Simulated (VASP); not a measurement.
# YRh₂Si₂ seen along its three axes

YRh₂Si₂ in the tetragonal space group I4/mmm, a = 4.017 Å and c = 9.910 Å. Cell and atoms were relaxed with PBEsol in VASP.

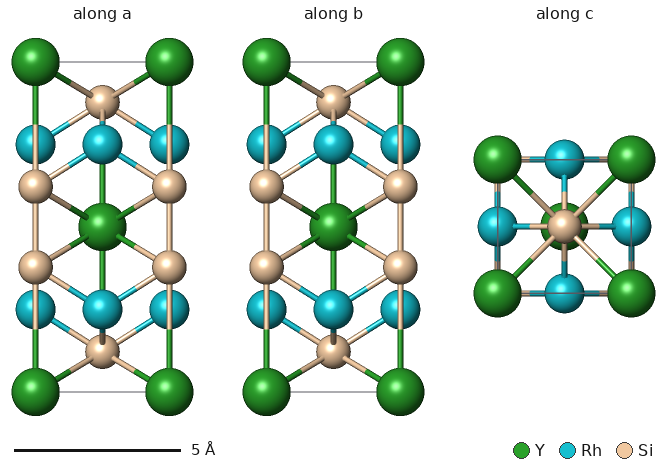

Down c the outline of the cell is a square, 4.02 Å on a side. The other two views show the cell's height c = 9.91 Å.

Atoms that lie behind one another merge in such a view: the 27 balls drawn show at 17 places down a, 17 places down b and 9 places down c.

Run time: 5.3 min on 2 MPI ranks of AMD EPYC 7R43 (Zen 3), shared host (VASP, cell relaxation, PBEsol, YSi2Rh2, 5 atoms, k-mesh 6×6×6, cutoff 520 eV).
